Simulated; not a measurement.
Run report: MgO, single-point calculation

The run: single-point calculation of MgO (Fm-3m, 32 atoms in the cell). Method and program: DFT PBE, scalar-relativistic, plane waves, PAW, no spin polarisation.

The structure derives from a Materials Project entry. It belongs to a series of runs on one base structure; here: the perfect crystal in a cell of 32 atoms.

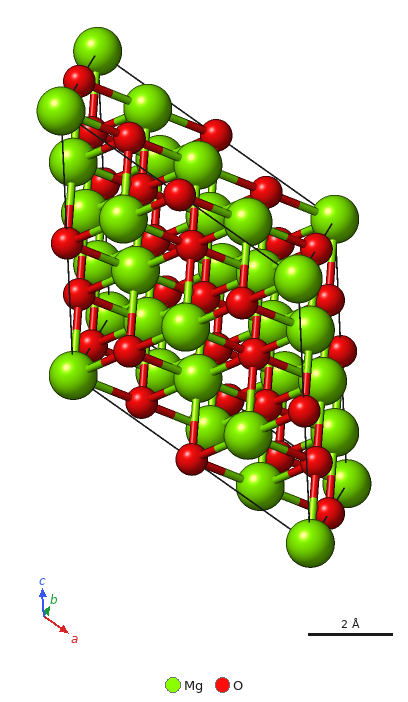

Figure 1. The structure (ball-and-stick view of the cell of the calculation, seen at an oblique angle). An atom can appear more than once, as a periodic image.

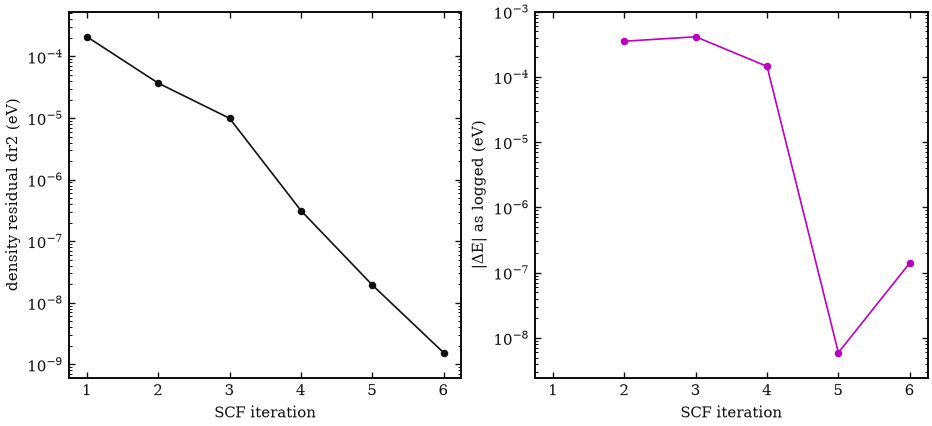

Figure 2. Convergence of the self-consistent field: density residual dr2 and size of the energy change against the SCF iteration. The residual falls at every step.

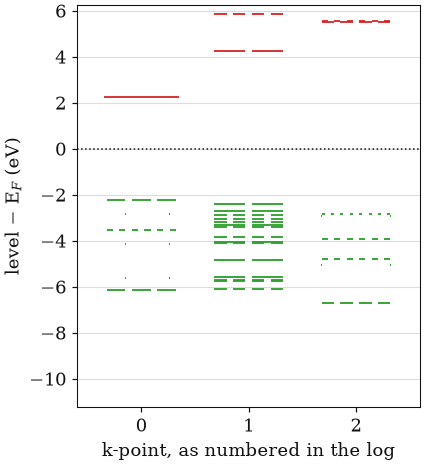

Figure 3. Kohn–Sham levels near the Fermi level (dotted) at the few k-points that the log prints; levels within 0.02 eV of each other stand side by side. Among these points the highest filled and lowest empty levels are 4.46 eV apart, which is the gap on the mesh.

The input and output of the run follow.

**Input**
```yaml
crystal:
  lattice:
    - [-4.2535896552, 4.2535896552, -4.2535896552]
    - [4.2535896552, 4.2535896552, 4.2535896552]
    - [4.2535896552, -4.2535896552, -4.2535896552]
  atoms:
    - { symbol: Mg, position: [0.25, 0.75, 0.0] }
    - { symbol: Mg, position: [0.0, 0.0, 0.0] }
    - { symbol: Mg, position: [0.5, 0.75, 0.75] }
    - { symbol: Mg, position: [0.75, 0.25, 0.0] }
    - { symbol: Mg, position: [0.25, 0.0, 0.75] }
    - { symbol: Mg, position: [0.5, 0.5, 0.0] }
    - { symbol: Mg, position: [0.0, 0.25, 0.75] }
    - { symbol: Mg, position: [0.75, 0.75, 0.5] }
    - { symbol: Mg, position: [0.5, 0.0, 0.5] }
    - { symbol: Mg, position: [0.75, 0.5, 0.75] }
    - { symbol: Mg, position: [0.0, 0.75, 0.25] }
    - { symbol: Mg, position: [0.25, 0.25, 0.5] }
    - { symbol: Mg, position: [0.0, 0.5, 0.5] }
    - { symbol: Mg, position: [0.75, 0.0, 0.25] }
    - { symbol: Mg, position: [0.5, 0.25, 0.25] }
    - { symbol: Mg, position: [0.25, 0.5, 0.25] }
    - { symbol: O, position: [0.25, 0.5, 0.75] }
    - { symbol: O, position: [0.0, 0.75, 0.75] }
    - { symbol: O, position: [0.5, 0.5, 0.5] }
    - { symbol: O, position: [0.75, 0.0, 0.75] }
    - { symbol: O, position: [0.25, 0.75, 0.5] }
    - { symbol: O, position: [0.5, 0.25, 0.75] }
    - { symbol: O, position: [0.0, 0.0, 0.5] }
    - { symbol: O, position: [0.75, 0.5, 0.25] }
    - { symbol: O, position: [0.5, 0.75, 0.25] }
    - { symbol: O, position: [0.75, 0.25, 0.5] }
    - { symbol: O, position: [0.0, 0.5, 0.0] }
    - { symbol: O, position: [0.25, 0.0, 0.25] }
    - { symbol: O, position: [0.0, 0.25, 0.25] }
    - { symbol: O, position: [0.75, 0.75, 0.0] }
    - { symbol: O, position: [0.5, 0.0, 0.0] }
    - { symbol: O, position: [0.25, 0.25, 0.0] }
basis:
  ecutwfc: 420
  xc_grid: 2
kpoints:
  mp_grid: { grid: [2, 2, 2], shift: [0.0, 0.0, 0.0] }
hamiltonian:
  xc: pbe
scf:
  occupations: { method: gaussian, width: 0.01 }
output:
  forces: true
  stress: true
  eigenvalues: true
```

Command:
```bash
dft run input.yaml --threads 4 --pin off --max-ram 10240MiB --backend cpu --events-out ev --progress --plain --runs-dir out
```

**The program's output**
```
Engine: dft, aarch64-unknown-linux-gnu
Pseudopotentials: kind: paw
Pseudopotential: Mg, paw, valence charge 10, recommended cutoff 420 eV (normal), Mg.paw
Pseudopotential: O, paw, valence charge 6, recommended cutoff 420 eV (normal), O.paw
Functional definition: PBE
  parameter kappa = 0.804
  parameter beta = 0.06672455060314922
  exchange = pbe_x(kappa = kappa, mu = beta*pi^2/3)
  correlation = pbe_c(beta = beta)
Crystal: 32 atoms, lattice volume = 307.841 Å³
Basis set: ecut = 420 eV, 6051 PW (Γ), exchange–correlation on 100×100×100 points (8 copies of the dense FFT grid, shifted against one another)
Bands: 160, of which v1, the nominal top of the filled ones, is band 128 counted from 1 (127 counted from 0)
Symmetry: 768 space group operations
Space group: Fm-3m (ITA 225), of the structure as read, at distance tolerance 6.8e-5 Å
k-points: 3 of 8
Non-local potential: Mg, projectors of the file, l = 0: 3, l = 1: 2, l = 2: 1
Non-local potential: O, projectors of the file, l = 0: 2, l = 1: 2, l = 2: 1
PAW form: soft (Blöchl's): semilocal exchange-correlation on the pseudo side does not see the compensation charge
PAW one-centre angular grid: Mg, 110 points (default); XC on 64 Gauss nodes
PAW one-centre angular grid: O, 110 points (default); XC on 64 Gauss nodes
Initial density: superposition of atomic densities (neutral atoms: chi_scale 0, normalization atom), corrected by the library's trained network
Initial wavefunctions: pseudopotential atomic-orbital guess
Functional: x = pbe(κ = 0.804, μ = 0.2195149727645171), c = pbe(β = 0.06672455060314922)
SCF iter   1: F=—  HF=-39906.214594 eV  |F-HF|=—  |Δ(HF+E_count)|=         —  Δρ=5.45e-4  dr2=2.09e-4  ethr=1.77e-3  ⟨swp⟩=6.7  Hψ=2077  notcnv=0  defer=4
preconditioner: auto → Resta (q_TF=auto, 2.646 Å⁻¹)  ε∞=3.4  [insulator: Δε(μ)=4.463 eV  Ē_g=15.611 eV  σ=0.010 eV  W_gap=1.00  n_scr=86 (ndim 8)  ℏωp=23.9 eV  f_vac=0.000  D(μ)=0.00/eV (n_scr^D=0)  ε∞_Penn≈3.4]
SCF iter   2: F=—  HF=-39906.214242 eV  |F-HF|=—  |Δ(HF+E_count)|=   3.52e-4  Δρ=2.71e-4  dr2=3.69e-5  ethr=8.17e-8  ⟨swp⟩=3.0  Hψ=1056  notcnv=0  defer=43
SCF iter   3: F=—  HF=-39906.214654 eV  |F-HF|=—  |Δ(HF+E_count)|=   4.12e-4  Δρ=1.26e-4  dr2=9.91e-6  ethr=1.44e-8  ⟨swp⟩=2.0  Hψ=596  notcnv=0  defer=20
automatic band count: iteration 3 solves 148 bands in place of 160: the levels show a gap, and the empty bands left out lie too high to hold charge; the band table lists the bands solved (type scf.n_extra_bands for more)
SCF iter   4: F=—  HF=-39906.214799 eV  |F-HF|=—  |Δ(HF+E_count)|=   1.45e-4  Δρ=1.21e-5  dr2=3.15e-7  ethr=3.87e-9  ⟨swp⟩=3.0  Hψ=788  notcnv=0  defer=20
iter 5 did not close the SCF: its close was put off for the readings that it lacked (scf_convergence_deferred on its scf_iter line)
SCF iter   5: F=-39906.214799 eV  HF=-39906.214799 eV  |F-HF|=1.37e-7  |Δ(HF+E_count)|=   5.94e-9  Δρ=4.23e-6  dr2=1.95e-8  ethr=1.23e-10  ⟨swp⟩=2.0  Hψ=553  notcnv=0  defer=20
SCF iter   6: F=-39906.214799 eV  HF=-39906.214799 eV  |F-HF|=4.15e-10  |Δ(HF+E_count)|=   1.40e-7  Δρ=8.00e-7  dr2=1.55e-9  ethr=7.62e-12  ⟨swp⟩=5.3  Hψ=1803  notcnv=0
SCF 1 converged in 6 iterations: F = -39906.214799 eV  dr2 = 1.55e-9
  greatest PAW one-centre occupation: 1.000 electrons in one spin orbital (limit 2), on the Mg atom at site 15 (counted from 0), in its partial waves of l = 0
SCF converged after 6 iterations
Free energy (F): -39906.214799 eV
Harris-Foulkes:  -39906.214799 eV  (|F-HF|=4.15e-10)
Internal energy: -39906.214799 eV  (E = F + TS)
E sigma→0 (E₀):  -39906.214799 eV
Fermi energy:    10.007240 eV
--- Per-component energies (eV) ---
  E_band       = -4778.000397
  E_kinetic    = 4080.161424
  E_local      = -25934.459145  (includes V_loc(G=0)·N_el)
  E_nonlocal   = 2284.087013
  E_hartree    = 8975.112490
  E_xc         = -1680.376088
  E_vxc        = -2153.075424  (∫ρ·V_xc dr)
  E_paw        = -7202.321682  (= ΣΔE_a)
  E_vpaw       = -1004.981278  (= ΣTr[D̂ρ^β])
  E_aug_tail   = 0.039545  (compensation charges beyond the density's cutoff)
  E_ewald      = -20428.458356
  E_smearing   = -0.000000  (= −TS)
  E_closure    = 0.000000  (closes the sum)
  Σ components = -39906.214799   (vs F -39906.214799, Δ=0.00e0)
--- Forces (eV/Å), atoms counted from 1 ---
  atom   1  Mg     0.00000000     0.00000000     0.00000000
  atom   2  Mg     0.00000000    -0.00000000     0.00000000
  atom   3  Mg     0.00000000     0.00000000    -0.00000000
  atom   4  Mg     0.00000000     0.00000000     0.00000000
  atom   5  Mg     0.00000000     0.00000000     0.00000000
  atom   6  Mg    -0.00000000     0.00000000     0.00000000
  atom   7  Mg     0.00000000     0.00000000     0.00000000
  atom   8  Mg     0.00000000     0.00000000     0.00000000
  atom   9  Mg     0.00000000     0.00000000     0.00000000
  atom  10  Mg     0.00000000     0.00000000    -0.00000000
  atom  11  Mg     0.00000000    -0.00000000     0.00000000
  atom  12  Mg    -0.00000000     0.00000000     0.00000000
  atom  13  Mg     0.00000000    -0.00000000     0.00000000
  atom  14  Mg     0.00000000     0.00000000     0.00000000
  atom  15  Mg     0.00000000     0.00000000     0.00000000
  atom  16  Mg     0.00000000     0.00000000     0.00000000
  atom  17  O     -0.00000000    -0.00000000     0.00000000
  atom  18  O      0.00000000    -0.00000000    -0.00000000
  atom  19  O     -0.00000000    -0.00000000     0.00000000
  atom  20  O     -0.00000000    -0.00000000    -0.00000000
  atom  21  O     -0.00000000    -0.00000000    -0.00000000
  atom  22  O     -0.00000000    -0.00000000     0.00000000
  atom  23  O     -0.00000000    -0.00000000    -0.00000000
  atom  24  O     -0.00000000    -0.00000000     0.00000000
  atom  25  O     -0.00000000    -0.00000000     0.00000000
  atom  26  O     -0.00000000    -0.00000000     0.00000000
  atom  27  O     -0.00000000    -0.00000000    -0.00000000
  atom  28  O     -0.00000000    -0.00000000    -0.00000000
  atom  29  O     -0.00000000    -0.00000000    -0.00000000
  atom  30  O     -0.00000000    -0.00000000    -0.00000000
  atom  31  O     -0.00000000     0.00000000     0.00000000
  atom  32  O     -0.00000000    -0.00000000    -0.00000000
  max |Σ_I F_I| component: 2.66e-25 eV/Å
--- Stress (GPa, compression-positive) ---
        0.012266      -0.000000      -0.000000
        0.000000       0.012266       0.000000
       -0.000000      -0.000000       0.012266
  P = ⅓ Tr σ = 0.0123 GPa (0.123 kbar)
--- Band table (eV) ---
  k-point 0: bands = ["-64.6267", "-64.6192", "-64.6192", "-64.6192", "-64.6192", "-64.6192", "-64.6192", "-64.6192", "-64.6192", "-64.6192", "-64.6192", "-64.6192", "-64.6192", "-64.6167", "-64.6167", "-64.6167", "-31.4161", "-31.4161", "-31.4161", "-31.4048", "-31.4048", "-31.4048", "-31.4048", "-31.4048", "-31.4048", "-31.4048", "-31.4048", "-31.4048", "-31.4048", "-31.4048", "-31.4048", "-31.3801", "-31.3801", "-31.3801", "-31.3801", "-31.3801", "-31.3801", "-31.3801", "-31.3801", "-31.3801", "-31.3801", "-31.3801", "-31.3801", "-31.3768", "-31.3768", "-31.3768", "-31.3768", "-31.3768", "-31.3768", "-31.3590", "-31.3590", "-31.3590", "-31.3590", "-31.3590", "-31.3590", "-31.3590", "-31.3590", "-31.3590", "-31.3590", "-31.3590", "-31.3590", "-31.3511", "-31.3511", "-31.3511", "-9.3296", "-8.1644", "-8.1644", "-8.1644", "-8.1644", "-8.1644", "-8.1644", "-8.1644", "-8.1644", "-8.1644", "-8.1644", "-8.1644", "-8.1644", "-7.8752", "-7.8752", "-7.8752", "3.8419", "3.8419", "3.8419", "4.3769", "4.3769", "4.3769", "4.3769", "4.3769", "4.3769", "4.3769", "4.3769", "4.3769", "4.3769", "4.3769", "4.3769", "5.8582", "5.8582", "5.8582", "5.8582", "5.8582", "5.8582", "5.8582", "5.8582", "5.8582", "5.8582", "5.8582", "5.8582", "6.4762", "6.4762", "6.4762", "6.4762", "6.4762", "6.4762", "7.1562", "7.1562", "7.1562", "7.1562", "7.1562", "7.1562", "7.1562", "7.1562", "7.1562", "7.1562", "7.1562", "7.1562", "7.7764", "7.7764", "7.7764", "12.2381", "16.8829", "16.8829", "16.8829", "16.9996", "16.9996", "16.9996", "16.9996", "16.9996", "16.9996", "16.9996", "16.9996", "16.9996", "16.9996", "16.9996", "16.9996", "17.4517", "17.4517", "17.4517", "19.3934"]
  k-point 1: bands = ["-64.6240", "-64.6240", "-64.6204", "-64.6204", "-64.6204", "-64.6204", "-64.6180", "-64.6180", "-64.6180", "-64.6180", "-64.6180", "-64.6180", "-64.6180", "-64.6180", "-64.6169", "-64.6169", "-31.4153", "-31.4153", "-31.4153", "-31.4153", "-31.4072", "-31.4072", "-31.4072", "-31.4072", "-31.4069", "-31.4069", "-31.4069", "-31.4069", "-31.4048", "-31.4048", "-31.3934", "-31.3934", "-31.3785", "-31.3785", "-31.3785", "-31.3785", "-31.3777", "-31.3777", "-31.3777", "-31.3777", "-31.3755", "-31.3755", "-31.3712", "-31.3712", "-31.3712", "-31.3712", "-31.3706", "-31.3706", "-31.3653", "-31.3653", "-31.3653", "-31.3653", "-31.3614", "-31.3614", "-31.3614", "-31.3614", "-31.3611", "-31.3611", "-31.3611", "-31.3611", "-31.3589", "-31.3589", "-31.3524", "-31.3524", "-8.9284", "-8.9284", "-8.3586", "-8.3586", "-8.3586", "-8.3586", "-8.0241", "-8.0241", "-8.0241", "-8.0241", "-7.9558", "-7.9558", "-7.9558", "-7.9558", "-7.8502", "-7.8502", "3.9035", "3.9035", "3.9035", "3.9035", "4.2445", "4.2445", "4.2445", "4.2445", "4.2818", "4.2818", "4.2818", "4.2818", "4.4132", "4.4132", "5.1587", "5.1587", "5.9183", "5.9183", "5.9183", "5.9183", "5.9401", "5.9401", "6.1489", "6.1489", "6.1489", "6.1489", "6.5790", "6.5790", "6.5790", "6.5790", "6.6783", "6.6783", "6.8321", "6.8321", "6.8321", "6.8321", "6.9614", "6.9614", "6.9614", "6.9614", "7.1116", "7.1116", "7.1116", "7.1116", "7.2731", "7.2731", "7.6046", "7.6046", "14.2292", "14.2292", "15.8418", "15.8418", "15.8418", "15.8418", "17.2571", "17.2571", "17.2571", "17.2571", "17.7387", "17.7387", "17.7529", "17.7529", "17.7529", "17.7529", "18.0896", "18.0896", "18.0896", "18.0896"]
  k-point 2: bands = ["-64.6217", "-64.6217", "-64.6217", "-64.6217", "-64.6217", "-64.6217", "-64.6192", "-64.6192", "-64.6192", "-64.6192", "-64.6167", "-64.6167", "-64.6167", "-64.6167", "-64.6167", "-64.6167", "-31.4275", "-31.4275", "-31.4275", "-31.4275", "-31.3964", "-31.3964", "-31.3964", "-31.3964", "-31.3964", "-31.3964", "-31.3964", "-31.3964", "-31.3964", "-31.3964", "-31.3964", "-31.3964", "-31.3856", "-31.3856", "-31.3856", "-31.3856", "-31.3856", "-31.3856", "-31.3785", "-31.3785", "-31.3785", "-31.3785", "-31.3785", "-31.3785", "-31.3639", "-31.3639", "-31.3639", "-31.3639", "-31.3639", "-31.3639", "-31.3639", "-31.3639", "-31.3639", "-31.3639", "-31.3639", "-31.3639", "-31.3590", "-31.3590", "-31.3590", "-31.3590", "-31.3590", "-31.3590", "-31.3590", "-31.3590", "-8.6073", "-8.6073", "-8.6073", "-8.6073", "-8.6073", "-8.6073", "-8.0872", "-8.0872", "-8.0872", "-8.0872", "-7.8164", "-7.8164", "-7.8164", "-7.8164", "-7.8164", "-7.8164", "3.2968", "3.2968", "3.2968", "3.2968", "4.9336", "4.9336", "4.9336", "4.9336", "4.9336", "4.9336", "4.9336", "4.9336", "4.9336", "4.9336", "4.9336", "4.9336", "5.2088", "5.2088", "5.2088", "5.2088", "5.2088", "5.2088", "6.0636", "6.0636", "6.0636", "6.0636", "6.0636", "6.0636", "7.0675", "7.0675", "7.0675", "7.0675", "7.0675", "7.0675", "7.0675", "7.0675", "7.0675", "7.0675", "7.0675", "7.0675", "7.1575", "7.1575", "7.1575", "7.1575", "7.1575", "7.1575", "7.1575", "7.1575", "15.5081", "15.5081", "15.5081", "15.5081", "15.5603", "15.5603", "15.5603", "15.5603", "15.5603", "15.5603", "18.8821", "18.8821", "18.8821", "18.8821", "18.8821", "18.8821", "19.2366", "19.2366", "19.2366", "19.2366"]
```

**Summary**

| quantity | value |
| --- | --- |
| outcome | converged |
| space group (tolerance 0.01 Å) | Fm-3m (225) |
| electrons treated | 256 |
| free energy | −39906.2148 eV |
| Fermi energy | 10.007 eV |
| gap on the k-point mesh | 4.46 eV |
| pressure | 0.01 GPa |
| largest force (length of the vector) | under 0.001 eV/Å |
| hardware | 4 threads of Arm Neoverse V1, 24 GiB of memory available, shared host |
| wall time | 2.3 s (CPU time 8.4 s) |
| peak memory | 0.85 GiB |
